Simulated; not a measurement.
# F on the O site in In₂O₃: how the atoms around it move

F on the O site in In₂O₃, a crystal with space group R3̄c: neutral, in a supercell of 80 atoms whose total spin moment was set to 1 μB. The atoms were relaxed with r²SCAN.

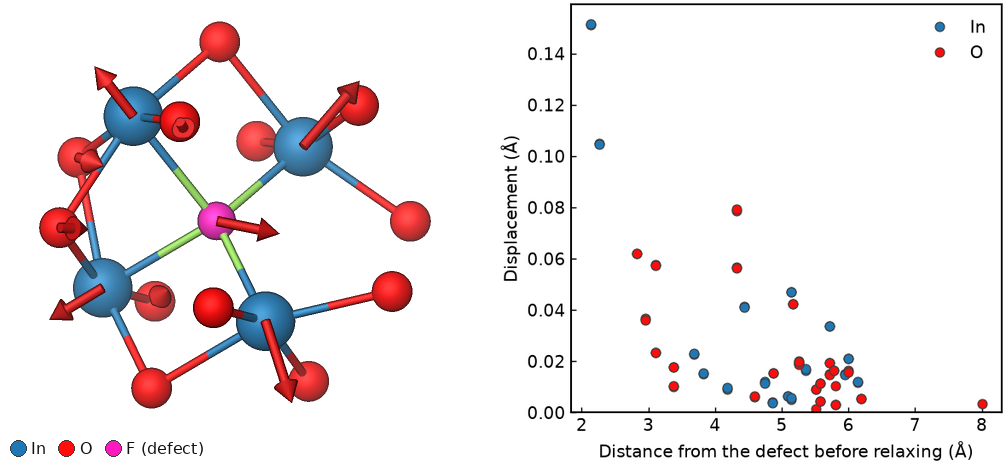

Left: the surroundings of the defect before relaxing, with arrows 10 times as long as the displacements. Right: how far each other atom moves.

The nearest neighbours of the F atom are four In. Their distance from it grows from 2.19 to 2.33 Å on average. F itself leaves the site's centre by 0.10 Å. The largest displacement of another atom is 0.15 Å; beyond 5.5 Å, half the shortest distance between a defect and its periodic image, no atom moves by more than 0.04 Å.

Cost of the run (relaxation of atoms, r2SCAN, spin-polarised, In32O47F, 80 atoms, k-mesh 1×1×1, cutoff 500 eV): 8.6 min of wall time on 4 threads of Arm Neoverse V2, shared host.
